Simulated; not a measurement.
# Mg_Ga (−1) in a 72-atom cell of GaN (P6_3mc), part 2 of 2

Wanted: the geometry of Mg_Ga at charge −1 in GaN (P6_3mc), and the states that it brings. We take a cell of 72 host atoms with 1 Ga taken out and 1 Mg put in.

Plane-wave PAW DFT, r2SCAN; relaxation and single points of a defect supercell at fixed charge in a uniform background.

So far: Set-up; Geometry, r2SCAN.

### Step 2. Geometry, r2SCAN (continued)

Level of this step: plane-wave PAW DFT, r2SCAN; relaxation of all atoms of a defect supercell at fixed charge in a uniform background; PAW set soft_1.

The steps of the relaxation:

```csv
step,energy less that of the first step (eV),largest force component (eV/Å)
1,0.0000,1.8224
2,-1.3126,0.8873
3,-1.5939,0.8877
4,-1.7364,0.0997
5,-1.7384,0.0261
6,-1.7382,0.0174
7,-1.7385,0.0079
```

Relaxation step 6 was tried and not accepted.

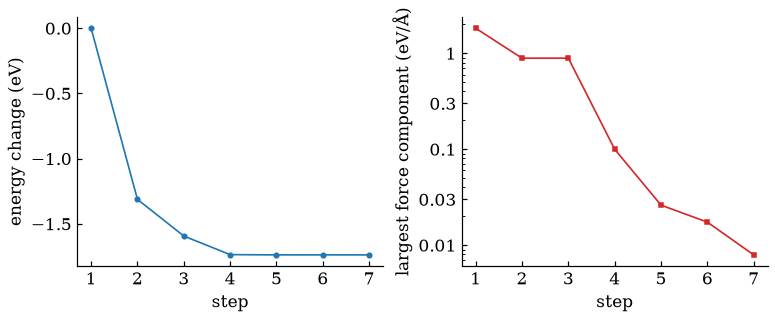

Energy and largest force along the relaxation.

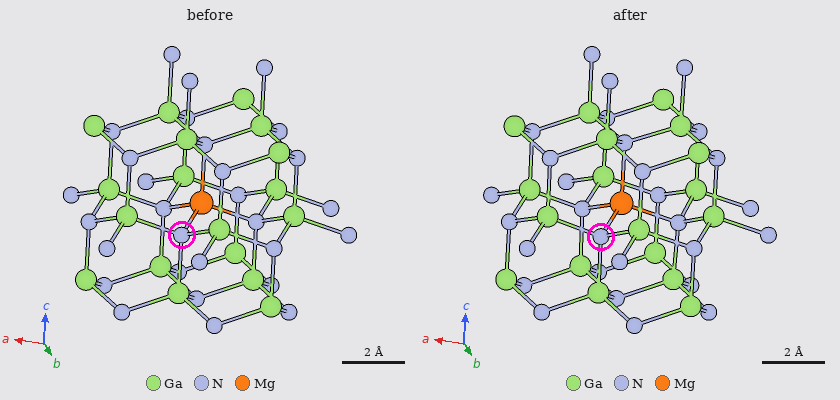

Before and after: the atoms that start within 5 Å of the centre. N43, which moves most, is ringed if it is among them.

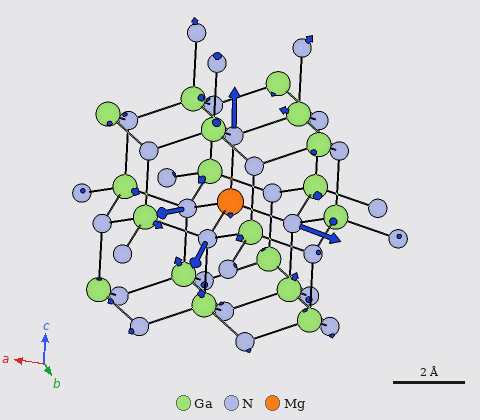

Displacements in the relaxation from the typed sites near the centre, exaggerated, the mean shift taken out; the longest in the cell stands for 0.08 Å.

The atoms that moved most (Å, from the sites as typed, ahead of the random displacement, the mean shift of all atoms taken out):

```csv
atom,dx,dy,dz,length
N43,-0.004,0.079,-0.029,0.084
N11,-0.070,-0.036,-0.029,0.084
N35,0.064,-0.037,-0.028,0.079
N40,0.004,-0.002,0.079,0.079
Ga2,-0.010,0.017,-0.008,0.021
Ga66,-0.019,0.000,-0.008,0.021
Ga33,0.011,-0.006,0.015,0.019
Ga13,0.017,0.007,0.004,0.019
```

The largest force component ends at 0.0079 eV/Å, within the tolerance of 0.02 eV/Å. The energy fell by 1.74 eV, counted from the randomly displaced start.

Neighbours of Mg34 at the end:

```csv
atom,distance (Å)
N35,2.022
N43,2.026
N11,2.026
N40,2.043
Ga41,3.160
Ga9,3.160
Ga33,3.165
Ga58,3.173
Ga26,3.174
Ga66,3.174
Ga2,3.174
Ga42,3.176
Ga10,3.176
Ga45,3.179
Ga13,3.179
Ga37,3.183
```

### Step 3. Single point

The relaxed structure is kept and the sampling changed to a 2×2×2 shifted mesh. This run also reports how far each state near the gap is spread.

The sampling is now a 2×2×2 shifted mesh.

The input, qm1.point/input.yaml:

```yaml
crystal:
  checkpoint: "../qm1.relax.run"
  host: checkpoint
total_charge: -1
basis:
  ecutwfc: 500
  xc_grid: 2
hamiltonian:
  xc: r2scan
  pseudopotentials: { kind: paw, paw: { folder: soft_1 } }
kpoints:
  mp_grid: { grid: [2, 2, 2], shift: [0.5, 0.5, 0.5] }
scf:
  occupations: { method: fermi_dirac, width: 0.01 }
  max_iter: 60
output:
  forces: true
  eigenvalues: true
  charged_corrections:
    epsilon: [5.83, 5.83, 6.02]
    static_epsilon: [10.1, 10.1, 11.19]
    defect_position: [0.444444, 0.555556, 0.499553]
  eigenstates: { localisation: true }
  populations: true
  band_densities: [{ bands: [v1, v1] }, { bands: [c1, c1] }]
  write_density: true
  write_potential: true
  volumetric_format: npy
checkpoint:
  read: "../qm1.relax.run"
  write: "../qm1.point.run"
  compress: false
  write_wavefunctions: false
  write_every: 100000
```

On the command line:

```console
$ dft run input.yaml --threads 8 --pin off --max-ram 15073MiB --backend cpu --events-out ev --progress --plain --runs-dir out
```

Numbers of over 12 decimals in the logs are rounded to 6 here.

What it wrote:

```text
[...]
crystal.checkpoint: the structure is that of <dir>, a `relax` run, at its step 7: its result, under r2scan at a charge of -1 e; 72 atoms read, 0 with a starting moment; crystal.structure_sha256 for this input is
[...]
Crystal: 72 atoms, lattice volume = 818.845 Å³
Basis set: ecut = 500 eV, 20899 PW (Γ), exchange–correlation on 144×144×160 points (8 copies of the dense FFT grid, shifted against one another)
Bands: 395, of which v1, the nominal top of the filled ones, is band 323 counted from 1 (322 counted from 0)
Symmetry: 1 space group operations
[...]
k-points: 4 of 8 (time reversal used)
[...]
Stability of the state it starts from, as read at its close in the unpolarized treatment: not read negative (Ritz values of 1 − χ₀K, real part plus size of imaginary part, from 0.98 to 1.3, by its mixing steps under no symmetry)
[...]
SCF iter   7: F=-148475.607120 eV  HF=-148475.607120 eV  |F-HF|=3.68e-8  |Δ(HF+E_count)|=   5.53e-8  Δρ=2.89e-6  dr2=6.09e-8  dr2_τ=8.88e-9  ethr=1.55e-11  ⟨swp⟩=7.5  Hψ=11176  notcnv=0
SCF 1 converged in 7 iterations: F = -148475.607120 eV  dr2 = 6.09e-8
[...]
SCF converged after 7 iterations
Free energy (F): -148475.607120 eV
[...]
Internal energy: -148475.607120 eV  (E = F + TS)
E sigma→0 (E₀):  -148475.607120 eV
Fermi energy:    11.014257 eV
[...]
--- Forces (eV/Å), atoms counted from 1 ---
  atom   1  Ga    -0.01022517     0.00392500     0.00179955
  atom   2  Ga     0.00613414     0.00400033    -0.00036619
  [... 6 atoms left out ...]
  atom   9  Ga    -0.01273288    -0.00257826    -0.00367167
  [... 1 atom left out ...]
  atom  11  N      0.01323273    -0.03171788     0.00624740
  [... 1 atom left out ...]
  atom  13  Ga    -0.00440039     0.00463869     0.00155340
  [... 19 atoms left out ...]
  atom  33  Ga    -0.00701070     0.00271614     0.00836155
  atom  34  Mg    -0.02062816     0.01055588    -0.01153117
  atom  35  N      0.04397985    -0.02411722    -0.00923172
  [... 4 atoms left out ...]
  atom  40  N     -0.01673523     0.01132801     0.03587610
  atom  41  Ga    -0.00621657     0.00971341    -0.00450446
  [... 1 atom left out ...]
  atom  43  N      0.03692202     0.00241599     0.00627180
  [... 29 atoms left out ...]
  max |Σ_I F_I| component: 1.35e-2 eV/Å
[...]
F Makov-Payne    = n/a  (the rows are of the electrons' constant alone; dft place-levels tells what screens the charge)
[...]
--- Band table (eV) ---
[...]
[... further k-points left out ...]
--- Löwdin populations: 72 sites ---
  site symbol       q [e]
     0     Ga     12.1611
     1     Ga     12.1824
  [... 6 atoms left out ...]
     8     Ga     12.1825
  [... 1 atom left out ...]
    10      N      6.0125
  [... 1 atom left out ...]
    12     Ga     12.1827
  [... 19 atoms left out ...]
    32     Ga     12.1822
    33     Mg      8.3696
    34      N      6.0132
  [... 4 atoms left out ...]
    39      N      6.0069
    40     Ga     12.1826
  [... 1 atom left out ...]
    42      N      6.0126
  [... 29 atoms left out ...]
  spilling = 0.001876 (of n_electrons = 646.000000)
--- Band densities, each state counted as filled ---
  window                                       electrons  max residual (eV)  cut levels
  bands: [v1, v1]                               2.000000             2.2e-9           0
  bands: [c1, c1]                               2.000000             1.3e-4           0
```

Elapsed: 1.9 min, on 8 threads of Arm Neoverse V1, shared host; peak memory 7.3 GiB.

In the SCF lines HF is the Harris–Foulkes energy and dr2 the Hartree energy of the density residual, in eV; the loop may stop once dr2 is under the threshold and the program's other checks hold. Hψ counts applications of the Hamiltonian.

Under r2SCAN at a 2×2×2 shifted mesh the largest force component on this structure is 0.04 eV/Å.

From eigenstates.tsv, first k-point; energies on the run's zero. The participation number counts the atoms that a state is spread over, of 72; bands count from 0.

```csv
spin,band,energy (eV),occupation,participation,largest share on,share
both,317,8.773,2.00,41.0,N35,0.05
both,318,8.830,2.00,45.4,N43,0.05
both,319,8.911,2.00,36.0,N11,0.07
both,320,8.946,2.00,35.7,N11,0.08
both,321,9.132,2.00,28.7,N40,0.12
both,322,9.221,2.00,18.4,N35,0.16
both,323,13.277,0.00,68.3,N55,0.02
both,324,14.041,0.00,59.8,N31,0.03
both,325,14.109,0.00,59.7,N36,0.03
both,326,14.322,0.00,68.2,Ga53,0.02
both,327,14.353,0.00,63.7,Ga6,0.03
```

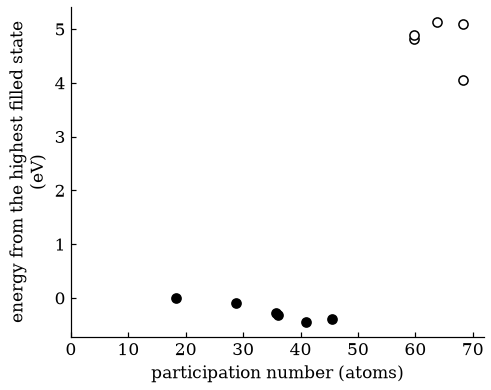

States next to the filling edge at the first k-point: energy against spread. Filled marks are occupied, open marks empty.

Under r2SCAN at the first k-point of a 2×2×2 shifted mesh, the highest filled state is spread over 18 of 72 atoms, and the lowest empty one, 4.06 eV above it, is spread over 68 of 72 atoms.

Löwdin populations of the atoms near the centre, and their excess over far atoms of the same element, which can also hold differences between inequivalent host sites (the log counts sites from 0):

```csv
atom,distance from the centre (Å),electrons,excess
Mg34,0.01,8.370,-
N11,2.02,6.013,0.184
N35,2.02,6.013,0.185
N43,2.03,6.013,0.184
N40,2.04,6.007,0.179
Ga9,3.16,12.183,0.023
Ga2,3.17,12.182,0.023
Ga41,3.17,12.183,0.023
```

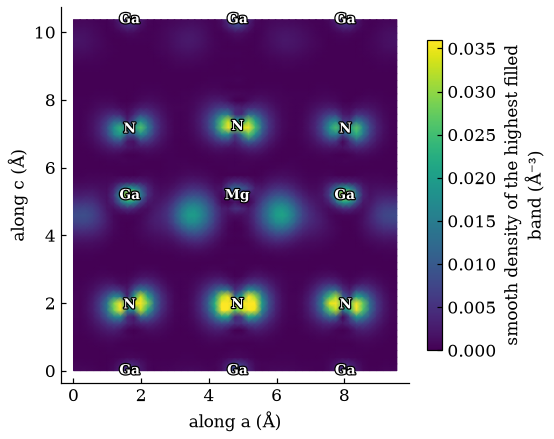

Smooth density of the highest filled band in the ac plane at fractional y = 0.556, through the centre, with atoms of Ga and N and Mg within 0.45 Å of it.

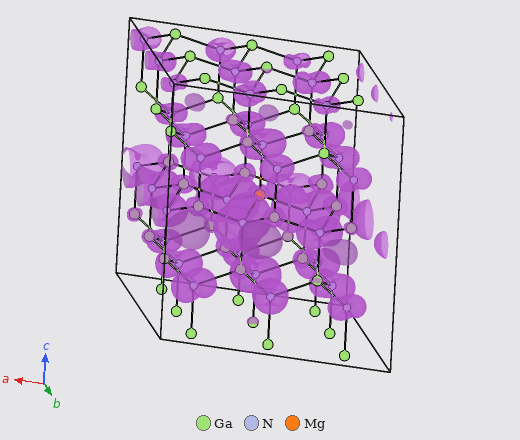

Surface of smooth density of the highest filled band = 0.0061 Å⁻³, which holds about 70 % of the integral of its size.

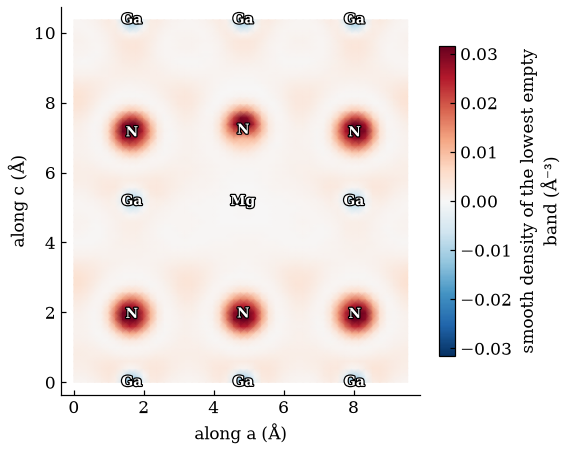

Smooth density of the lowest empty band in the ac plane at fractional y = 0.556, through the centre, with atoms of Ga and N and Mg within 0.45 Å of it.

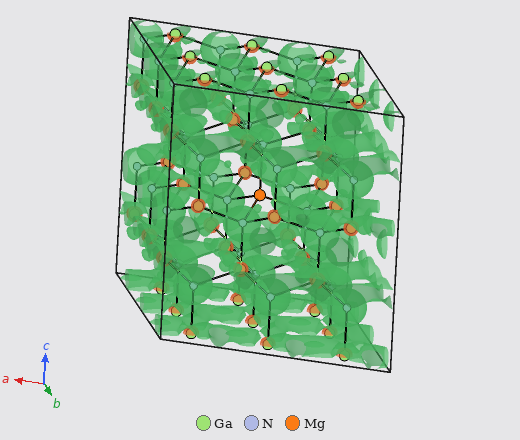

Surfaces of smooth density of the lowest empty band = ±0.0033 Å⁻³, which hold about 50 % of the integral of its size. The two colours are the two signs.

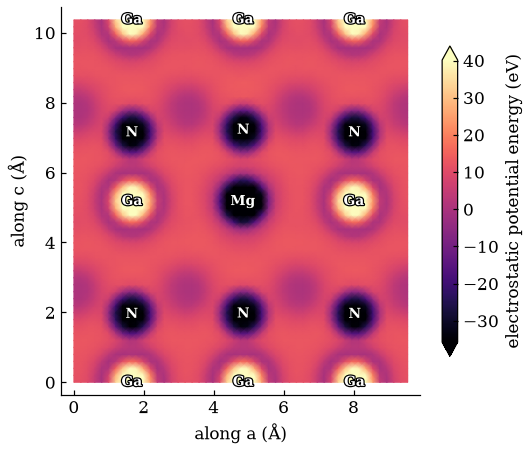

Electrostatic potential energy in the ac plane at fractional y = 0.556, through the centre, with atoms of Ga and N and Mg within 0.45 Å of it. With pseudopotentials it is smooth inside the atoms' cores, unlike the true potential.

From the caveats of place-levels on the r2SCAN run of this state at a 2×2×2 shifted mesh, each cut to its opening words:

- charge −1: how wide its charge is, is not read beside other atoms or cores, and a band state would take no correction

### Step 4. Results

```json
{
 "charge": "−1",
 "total moment": "none, the run has no spin polarisation",
 "energy gained in the first finished relaxation of this state as set up": "1.74 eV, from the randomly displaced start",
 "largest displacement from the ideal sites": "0.08 Å",
 "neighbours of Mg34": "N 2.02, N 2.03, N 2.03, N 2.04, Ga 3.16, Ga 3.16, Ga 3.16, Ga 3.17, Ga 3.17, Ga 3.17, Ga 3.17, Ga 3.18, Ga 3.18, Ga 3.18 Å",
 "move of Mg34 off its site": "0.01 Å",
 "highest filled state at the first k-point": "spread over 18 of 72 atoms",
 "lowest empty state at the first k-point": "4.06 eV above it, spread over 68 of 72 atoms"
}
```

**Reading.** At charge −1 the cell relaxes by 1.74 eV from its start (a figure that depends in part on that start) in its first finished relaxation; after the last one (r2SCAN) atoms stand up to 0.08 Å from the ideal sites; at the first k-point the highest filled state is spread over 18 of 72 atoms and the lowest empty one lies 4.06 eV above it. place-levels (r2SCAN) holds charge −1 at 0 μB, and puts (0/−1) at 0.10 eV above the valence top, with a gap of 2.35 eV. The energy fell by 1.738 eV from the randomly displaced start; against the sites as typed, N43 ends farthest off, by 0.08 Å, once the mean shift is taken out. Against a neutral run at the same places, place-levels reads the difference in charge as wide (2.78 Å where it is widest against the cell, wide from 1.43 Å); the carrier so read can be that of either run. What this leaves open: r2SCAN makes the gap too small and tends to spread out bound carriers.

[Logs are printed without paths, hosts, clocks, repeated set-up lines and the standing remarks that a program may print on its own settings, such as how far it seeks lower states.]

[Hosts, paths, dates, database ids (printed as entryN), source tags and the programs' standing remarks are cut or masked in the printed files.]

[A defect's name tells the site on which it was built; relaxed atoms can leave that site.]

[For some hosts the program warned that the k-mesh of the response run may be too coarse for force constants and the static dielectric constant; such warnings are not shown here.]
